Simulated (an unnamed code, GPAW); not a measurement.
# NiSO (model structure): what the settings do to the optical spectrum

How far do the settings move the optical read-outs of NiSO (model structure)? The structure is a model built here, which may or may not match a known phase. The cell is first relaxed with the unnamed code.

Calculated with GPAW 26.7.0; DFT, PBE, plane-wave PAW (GPAW data sets), scalar-relativistic, RPA, optical limit.

## (1) Set-up

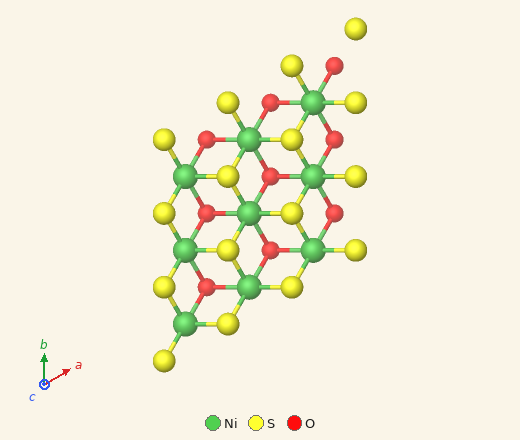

The starting structure, seen from above (nickel green, sulfur yellow, oxygen red). 3×3×1 cells are drawn. Bonds to atoms that aren't drawn are left out. Some periodic images of atoms are drawn too.

The cell holds 3 atoms: 1 Ni, 1 S and 1 O. Its edges and angles: a = 3.189 Å, b = 3.189 Å, c = 28.126 Å, α = 90.0°, β = 90.0°, γ = 60.0°. The O of the upper face replaced by S in a single layer of NiO2. Vacuum lies along c. The height across the vacuum is the one that the program set for its solve, not the one typed.

## (2) Relaxation

Spectra hang on bond lengths, so the cell is first brought to its minimum.

This step: DFT, PBE, plane-wave PAW, default files, scalar-relativistic, relaxation (unnamed code).

The input, input.yaml:

```yaml
crystal:
  lattice:
    - [3.1887478267, -5.8e-09, 0.0]
    - [1.5943739184, 2.7615366213, 0.0]
    - [0.0, 0.0, 17.90212731]
  atoms:
    - { symbol: Ni, position: [0.3333333333, 0.3333333333, 0.5], spin: 1.0 }
    - { symbol: S, position: [0.0, 0.0, 0.56040977] }
    - { symbol: O, position: [0.6666666667, 0.6666666667, 0.43959023] }
  periodic: [true, true, false]
magnetization:
  spin_polarized: true
kpoints:
  mp_grid: { grid: [8, 8, 1] }
scf:
  occupations: { method: fermi_dirac, width: 0.05 }
hamiltonian:
  xc: pbe
output:
  forces: true
  stress: true
relax:
  f_tol: 0.02
  max_steps: 50
  cell: {}
```

Started as:

```sh
$ dft run input.yaml --threads 1 --pin off --max-ram 4096MiB --backend cpu --events-out ev --progress --plain --runs-dir out
```

Numbers of over 12 decimals in the logs are rounded to 6 here.

The log of the run:

```text
[...]
cell:  # Å, volume = 232.5375 Å³
    - [3.089786, -5.635132637832447e-9, 0]
    - [1.544893, 2.675833, 0]
    - [0, 0, 28.125854]
  atoms:
    - { symbol: Ni, position: [0.333333, 0.333333, 0.314202] }
    - { symbol: S, position: [1.0461171538733771e-18, -2.80306246094199e-19, 0.358189] }
    - { symbol: O, position: [0.666667, 0.666667, 0.282360] }
[key lines of the parts left out:]
SCF converged after 11 iterations
Magnetization: -0.0000 μB (15.0000 up, 15.0000 down)
Free energy (F): -7307.691823 eV
Fermi energy:    -6.518950 eV
P = ½ c Tr σ = -0.0069 N/m
```

Wall time 98 s (1 thread of Arm Neoverse V1, shared host); peak memory 0.48 GiB.

With the open boundary the program solves in a cell lengthened to 28.1 Å along the normal; volumes below are of that cell.

The steps of the relaxation:

| step | energy less that of the first step (eV) | largest force component (eV/Å) | volume (Å³) |
| --- | --- | --- | --- |
| 1 | 0.0000 | 2.8259 | 247.67 |
| 2 | -0.2621 | 0.9995 | 244.76 |
| 3 | -0.3225 | 0.2543 | 235.17 |
| 4 | -0.3272 | 0.0297 | 233.56 |
| 5 | -0.3276 | 0.0034 | 232.87 |
| 6* | -0.3238 | 0.0034 | 232.87 |
| 7 | -0.3240 | 0.0021 | 232.54 |
| 8* | -0.3238 | 0.0021 | 232.54 |

Relaxation steps marked * repeat the geometry before them on a plane-wave basis chosen anew for their cell, so energy and pressure can jump there.

Forces are held to the 6 operations that the run works with; a distortion that breaks them can't arise in this run.

| cell as run | before | after | change |
| --- | --- | --- | --- |
| a (Å) | 3.189 | 3.090 | -3.1 % |
| b (Å) | 3.189 | 3.090 | -3.1 % |

The atoms that moved most (Å, along periodic axes as changes of fractional coordinates times the final cell, across vacuum about the mean position):

| atom | dx | dy | dz | length |
| --- | --- | --- | --- | --- |
| Ni1 | 0.000 | 0.000 | -0.114 | 0.114 |
| O3 | 0.000 | 0.000 | 0.072 | 0.072 |
| S2 | 0.000 | 0.000 | 0.042 | 0.042 |

The relaxed structure:

```xyz
3
Lattice="3.0898 0.0000 0.0000 1.5449 2.6758 0.0000 0.0000 0.0000 28.1259" Properties=species:S:1:pos:R:3
Ni    1.5449    0.8919    8.8372
S     0.0000    0.0000   10.0744
O     3.0898    1.7839    7.9416
```

The relaxation ends with a largest force component of 0.0021 eV/Å. The starting moments have collapsed: the run ends non-magnetic.

## (3) Ground state

First the ground state: is it a metal or has it a gap?

This step: DFT, PBE, plane-wave PAW (GPAW data sets), scalar-relativistic, ground state (GPAW 26.7.0).

The cell differs from the one that the last finished run ended in (c 28.126 → 17.902 Å).

The input, gs.py:

```python
from ase import Atoms
from ase.dft.bandgap import bandgap
from gpaw import GPAW, PW, FermiDirac

atoms = Atoms(['Ni', 'S', 'O'],
              cell=[[3.089785763691, -0.000000005600, 0.000000000000],
                    [1.544892886695, 2.675832960808, 0.000000000000],
                    [0.000000000000, 0.000000000000, 17.902127310000]],
              scaled_positions=[[0.333333333333, 0.333333333333, 0.490460176200],
                                [0.000000000000, 1.000000000000, 0.559566620200],
                                [0.666666666667, 0.666666666667, 0.440433379800]],
              pbc=[True, True, False])
atoms.set_initial_magnetic_moments([1.0, 0.0, 0.0])
atoms.calc = GPAW(mode=PW(450), xc='PBE', kpts={'size': (8, 8, 1), 'gamma': True},
                  occupations=FermiDirac(0.05), maxiter=150, txt='gs.txt')
print('energy (eV)', atoms.get_potential_energy())
print('Fermi level (eV)', atoms.calc.get_fermi_level())
print('valence electrons', atoms.calc.get_number_of_electrons())
print('gap (eV)', bandgap(atoms.calc, output=None)[0])
print('direct gap (eV)', bandgap(atoms.calc, direct=True, output=None)[0])
print('moments', atoms.get_magnetic_moments().round(3).tolist())
atoms.calc.write('gs.gpw')
```

Started as:

```sh
$ OMP_NUM_THREADS=1 python gs.py
```

The log of the run:

```text
__  _  _
 | _ |_)|_||  |
 |__||  | ||/\| - 26.7.0

Versions:
  Python: 3.12.14
  ASE:    3.29.0
  Numpy:  2.5.5
  Scipy:  1.18.1
  Libxc:  7.0.0

Input parameters:
  mode=PW(ecut=450.000000),
  kpts=MonkhorstPack(size=(8, 8, 1), gamma=True),
  maxiter=150,
  occupations=Occupations(name='fermi-dirac', width=0.05, fixmagmom=False),
  xc=XC(name='PBE')

Diagonalizing LCAO Hamiltonian
Converting LCAO to pw mode

[...]
|         19 |         4.461 |     0.000 |         4.461 |     0.000 |

Gap: 0.517 eV
Transition (v -> c):
  (s=1, k=2, n=13, [0.25, 0.12, 0.00]) -> (s=0, k=4, n=14, [0.38, -0.25, 0.00])
Direct/indirect transitions are different
Direct gap: 0.954 eV
Transition at: (s=1->0, k=3, n=13, [0.25, 0.25, 0.00])
vacuum-level: 3.153  # V

--- standard output ---
energy (eV) -16.552355
Fermi level (eV) -3.308344
valence electrons 28.0
gap (eV) 0.517278
direct gap (eV) 0.953603
moments [0.0, -0.0, -0.0]
[key lines of the parts left out:]
Converged in 16 steps
Free energy:     -16.552763
dipole moment: (-16.168397, -9.334828, 0.138474)  # |e|*Ang
```

This step gave:

| Quantity | Value |
| --- | --- |
| energy | -16.55 eV |
| Fermi energy | -3.308 eV |
| gap on the k-mesh | 0.5173 eV |
| direct gap on the mesh | 0.9536 eV |
| electrons | 28 |

There is a gap, 0.52 eV on this mesh (points off the mesh can give less), so no carriers' term is needed.

## (4) Bands for the response

The response needs many more empty bands than the density does.

This step: DFT, PBE, plane-wave PAW (GPAW data sets), scalar-relativistic, bands at fixed density (GPAW 26.7.0).

The input, nscf.py:

```python
from ase.dft.bandgap import bandgap
from gpaw import GPAW, FermiDirac

calc = GPAW('gs.gpw').fixed_density(kpts={'size': (24, 24, 1), 'gamma': True}, nbands=50, convergence={'bands': 44},
                                    occupations=FermiDirac(0.001), txt='nscf.txt')
print('gap (eV)', bandgap(calc, output=None)[0])
print('direct gap (eV)', bandgap(calc, direct=True, output=None)[0])
print('top band over the Fermi level (eV)', min(calc.get_eigenvalues(kpt=k)[43] for k in range(len(calc.get_ibz_k_points()))) - calc.get_fermi_level())
calc.write('full.gpw', mode='all')
```

Started as:

```sh
$ OMP_NUM_THREADS=1 python nscf.py
```

The log of the run:

```text
Diagonalizing LCAO Hamiltonian
Converting LCAO to pw mode
convergence criteria:
- Maximum integral of absolute [eigenst]ate change: 4e-08 eV^2 / valence electron
maximum number of iterations: 150

SCF iterations
|iter     |      energy | eigst |  dens |  magmom |
|iter:   1||             | +3.41 |       |  +0.0000|
|iter:   2||             | +2.19 |       |  +0.0000|
|iter:   3||             | +1.48 |       |  +0.0000|
[...]
|iter:  14||             | -6.52 |       |  +0.0000|
|iter:  15||             | -7.04 |       |  +0.0000|
|iter:  16||             | -7.49c|       |  +0.0000|
SCF steps: 16
  __  _  _
 | _ |_)|_||  |
 |__||  | ||/\| - 26.7.0

Versions:
  Python: 3.12.14
  ASE:    3.29.0
  Numpy:  2.5.5
  Scipy:  1.18.1
  Libxc:  7.0.0

Input parameters:
  mode=PW(ecut=450.000000),
  convergence={'bands': 44},
  gpts=array([16, 16, 90]),
  kpts=MonkhorstPack(size=(24, 24, 1), gamma=True),
  maxiter=150,
  nbands=50,
  occupations=Occupations(name='fermi-dirac', width=0.001, fixmagmom=False),
  parallel={},
  xc=XC(name='PBE')

--- standard output ---
gap (eV) 0.397967
direct gap (eV) 0.948177
top band over the Fermi level (eV) 20.660274
```

This step gave:

- gap on the k-mesh: 0.3980 eV
- direct gap on the mesh: 0.9482 eV

## (5) Dielectric function, RPA

Local fields let the induced charge screen the field inside the cell, which as a rule lowers ε, most along directions where the density is uneven.

This step: DFT, PBE, plane-wave PAW (GPAW data sets), scalar-relativistic, RPA, optical limit (GPAW 26.7.0).

The input, df.py:

```python
from gpaw.response.df import DielectricFunction

df = DielectricFunction('full.gpw', frequencies={'type': 'nonlinear', 'domega0': 0.03, 'omega2': 8},
                        ecut=50,
                        eta=0.1,
                        nbands=44,
                        truncation='2D',
                        txt='df.txt')
for direction in ['x', 'z']:
    df.get_polarizability(xc='RPA', direction=direction, filename=f'df_{direction}.csv')
```

Started as:

```sh
$ OMP_NUM_THREADS=1 python df.py
```

The log of the run:

```text
Using integrator: PointIntegrator
NonLinearFrequencyDescriptor(from 0.000 to 90.926 eV, 532 points)
Nonperiodic BCs:  [False False  True]
Using integrator: PointIntegrator
NonLinearFrequencyDescriptor(from 0.000 to 90.926 eV, 532 points)
Nonperiodic BCs:  [False False  True]

Calculating chi0 body with:
    Ground state adapter containing:
    Number of spins: 2
    Number of kpoints: 576
    Number of irreducible kpoints: 61
    Number of completely occupied states: 14
    Number of partially occupied states: 14

    Linear response parametrization:
    q_c: [0.0, 0.0, 0.0]
[...]
Calculating chi0 optical extensions with:
    Ground state adapter containing:
    Number of spins: 2
    Number of kpoints: 576
    Number of irreducible kpoints: 61
    Number of completely occupied states: 14
    Number of partially occupied states: 14

    Linear response parametrization:
    Number of frequency points: 532
    Planewave cutoff: 50.0
    Number of bands: 44
    Number of planewaves: 111
    Broadening (eta): 0.1
Integrating chi0 head and wings.

Symmetries of q_c:
    Direct symmetries (Uq -> q): 6
    Indirect symmetries (TUq -> q): 6
In total 12 allowed symmetries.

61 groups of equivalent kpoints. 89.409722% reduction.

Integral kind: spectral function wings
```

Read-outs, printed or worked out from the files:

* static polarisability along x: 8.694 Å
* strongest absorbance peak: 2.563 eV
* peak absorbance: 9.876 %

The absorbance of the free sheet, E ∥ x has structure finer than the step of the table below, so its rows give means over 1 eV, whole bins alone (the curve runs from 0 to 20.6 eV). Peaks (eV: height): 1.1: 7.99, 2.5: 9.87, 4.6: 5.65, 5.1: 6.57, 9.8: 7.73, 11.9: 7.40.

Values under the direct gap are tails of Lorentzian lines. The absorbance of the free sheet, E ∥ x by photon energy; means over each step:

| photon energy (eV) | absorbance of the free sheet, E ∥ x (%) |
| --- | --- |
| 1 | 4.35 |
| 2 | 7.90 |
| 3 | 8.52 |
| 4 | 6.06 |
| 5 | 5.11 |
| 6 | 4.22 |
| 7 | 2.26 |
| 8 | 3.34 |
| 9 | 5.76 |
| 10 | 6.70 |
| 11 | 6.17 |
| 12 | 6.86 |
| 13 | 6.09 |
| 14 | 6.48 |
| 15 | 5.80 |
| 16 | 5.16 |
| 17 | 5.09 |
| 18 | 4.56 |
| 19 | 3.96 |
| 20 | 4.40 |

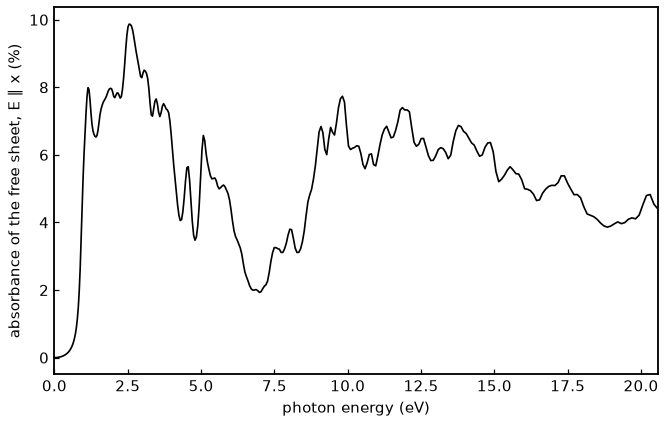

Absorbance of the free sheet, E ∥ x, plotted against photon energy.

## (6) Broadening, 0.5 eV

The broadening is typed; it stands in for lifetimes and for the finite mesh, and it sets peak heights.

Edit df.py of step 5 so:

```diff
@@ -4,3 +4,3 @@
                         ecut=50,
-                        eta=0.1,
+                        eta=0.5,
                         nbands=44,
@@ -8,3 +8,3 @@
                         txt='df.txt')
-for direction in ['x', 'z']:
+for direction in ['x']:
     df.get_polarizability(xc='RPA', direction=direction, filename=f'df_{direction}.csv')
```

Started as:

```sh
$ OMP_NUM_THREADS=1 python df.py
```

The log of the run:

```text
Using integrator: PointIntegrator
NonLinearFrequencyDescriptor(from 0.000 to 90.926 eV, 532 points)
Nonperiodic BCs:  [False False  True]
Using integrator: PointIntegrator
NonLinearFrequencyDescriptor(from 0.000 to 90.926 eV, 532 points)
Nonperiodic BCs:  [False False  True]

Calculating chi0 body with:
    Ground state adapter containing:
    Number of spins: 2
    Number of kpoints: 576
    Number of irreducible kpoints: 61
    Number of completely occupied states: 14
    Number of partially occupied states: 14

    Linear response parametrization:
    q_c: [0.0, 0.0, 0.0]
[...]
Calculating chi0 optical extensions with:
    Ground state adapter containing:
    Number of spins: 2
    Number of kpoints: 576
    Number of irreducible kpoints: 61
    Number of completely occupied states: 14
    Number of partially occupied states: 14

    Linear response parametrization:
    Number of frequency points: 532
    Planewave cutoff: 50.0
    Number of bands: 44
    Number of planewaves: 111
    Broadening (eta): 0.5
Integrating chi0 head and wings.

Symmetries of q_c:
    Direct symmetries (Uq -> q): 6
    Indirect symmetries (TUq -> q): 6
In total 12 allowed symmetries.

61 groups of equivalent kpoints. 89.409722% reduction.

Integral kind: spectral function wings
```

Numbers from this step:

* static polarisability along x: 7.884 Å
* strongest absorbance peak: 2.755 eV
* peak absorbance: 7.665 %

The absorbance of the free sheet has structure finer than the step of the table below, so its rows give means over 1 eV, whole bins alone (the curve runs from 0 to 20.6 eV). Peaks (eV: height): base run 1.1: 7.99, 2.5: 9.87, 4.6: 5.65, 5.1: 6.57, 9.8: 7.73, 11.9: 7.40; broadening, 0.5 eV 2.7: 7.66, 11.9: 6.55.

The runs together. Table of absorbance of the free sheet by photon energy; means over each step:

| photon energy (eV) | base run (%) | broadening, 0.5 eV (%) |
| --- | --- | --- |
| 1 | 4.35 | 2.95 |
| 2 | 7.90 | 6.55 |
| 3 | 8.52 | 7.46 |
| 4 | 6.06 | 6.20 |
| 5 | 5.11 | 5.22 |
| 6 | 4.22 | 4.39 |
| 7 | 2.26 | 3.27 |
| 8 | 3.34 | 3.84 |
| 9 | 5.76 | 5.37 |
| 10 | 6.70 | 6.19 |
| 11 | 6.17 | 6.17 |
| 12 | 6.86 | 6.47 |
| 13 | 6.09 | 6.16 |
| 14 | 6.48 | 6.18 |
| 15 | 5.80 | 5.75 |
| 16 | 5.16 | 5.23 |
| 17 | 5.09 | 5.01 |
| 18 | 4.56 | 4.61 |
| 19 | 3.96 | 4.19 |
| 20 | 4.40 | 4.29 |

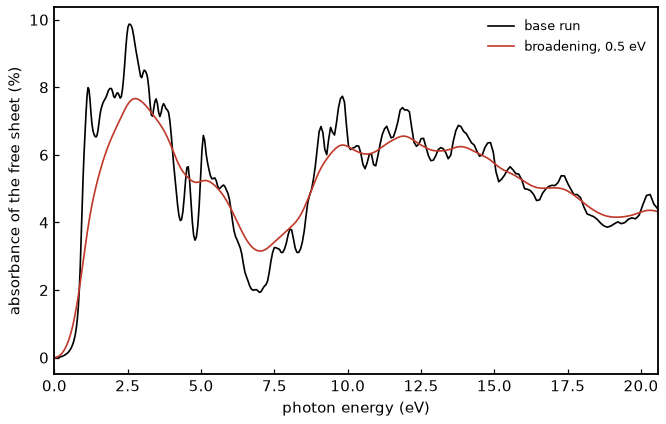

Absorbance of the free sheet, plotted against photon energy.

The static polarisability goes from 8.69 to 7.88 Å and the strongest peak goes from 2.56 to 2.76 eV.

## (7) Fewer bands

Transitions reach only as high as the empty bands summed, and the bands left out also lower the static response.

Edit df.py of step 6 so:

```diff
@@ -4,4 +4,4 @@
                         ecut=50,
-                        eta=0.5,
-                        nbands=44,
+                        eta=0.1,
+                        nbands=24,
                         truncation='2D',
```

Started as:

```sh
$ OMP_NUM_THREADS=1 python df.py
```

The log of the run:

```text
Using integrator: PointIntegrator
NonLinearFrequencyDescriptor(from 0.000 to 77.986 eV, 517 points)
Nonperiodic BCs:  [False False  True]
Using integrator: PointIntegrator
NonLinearFrequencyDescriptor(from 0.000 to 77.986 eV, 517 points)
Nonperiodic BCs:  [False False  True]

Calculating chi0 body with:
    Ground state adapter containing:
    Number of spins: 2
    Number of kpoints: 576
    Number of irreducible kpoints: 61
    Number of completely occupied states: 14
    Number of partially occupied states: 14

    Linear response parametrization:
    q_c: [0.0, 0.0, 0.0]
[...]
Calculating chi0 optical extensions with:
    Ground state adapter containing:
    Number of spins: 2
    Number of kpoints: 576
    Number of irreducible kpoints: 61
    Number of completely occupied states: 14
    Number of partially occupied states: 14

    Linear response parametrization:
    Number of frequency points: 517
    Planewave cutoff: 50.0
    Number of bands: 24
    Number of planewaves: 111
    Broadening (eta): 0.1
Integrating chi0 head and wings.

Symmetries of q_c:
    Direct symmetries (Uq -> q): 6
    Indirect symmetries (TUq -> q): 6
In total 12 allowed symmetries.

61 groups of equivalent kpoints. 89.409722% reduction.

Integral kind: spectral function wings
```

Read-outs, printed or worked out from the files:

- static polarisability along x: 8.594 Å
- strongest absorbance peak: 2.565 eV
- peak absorbance: 9.882 %

The runs together. The absorbance of the free sheet by photon energy; read off at these points:

| photon energy (eV) | base run (%) | fewer bands (%) |
| --- | --- | --- |
| 0.0 | 0 | 0 |
| 1.0 | 5.83 | 5.82 |
| 1.1 | 7.58 | 7.57 |
| 2.0 | 7.81 | 7.80 |
| 2.5 | 9.73 | 9.73 |
| 3.0 | 8.36 | 8.39 |
| 4.0 | 6.40 | 6.45 |
| 5.0 | 5.62 | 5.65 |
| 6.0 | 4.49 | 4.53 |
| 7.0 | 1.94 | - |
| 8.0 | 3.73 | - |
| 9.0 | 6.49 | - |
| 9.8 | 7.71 | - |
| 10.0 | 6.49 | - |
| 11.0 | 5.86 | - |
| 11.9 | 7.37 | - |
| 12.0 | 7.33 | - |
| 13.0 | 5.97 | - |
| 13.8 | 6.86 | - |
| 14.0 | 6.66 | - |
| 15.0 | 5.84 | - |
| 16.0 | 5.08 | - |
| 17.0 | 5.10 | - |
| 18.0 | 4.58 | - |
| 19.0 | 3.91 | - |
| 20.0 | 4.37 | - |

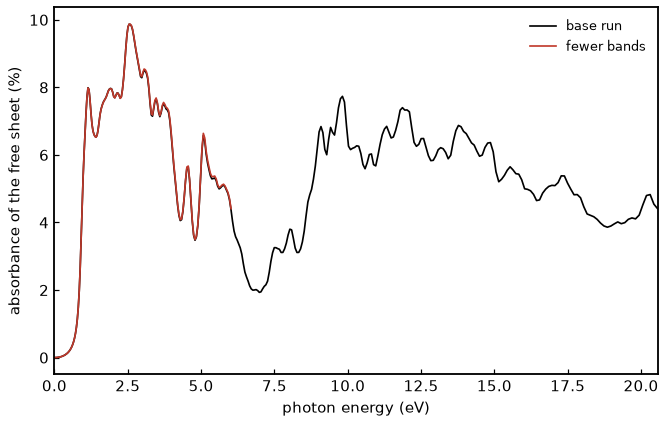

Absorbance of the free sheet, plotted against photon energy.

The static polarisability goes from 8.69 to 8.59 Å and the strongest peak hardly moves (2.563 to 2.565 eV).

[end of part 1 of 2]

[Machine, clock and banner lines and Python warnings are left out of the logs.]

[Logs are printed without paths, hosts, clocks, repeated set-up lines and the standing remarks that a program may print on its own settings, such as how far it seeks lower states.]

[Hosts, paths, dates, database ids (printed as entryN), source tags and the programs' standing remarks are cut or masked in the printed files.]
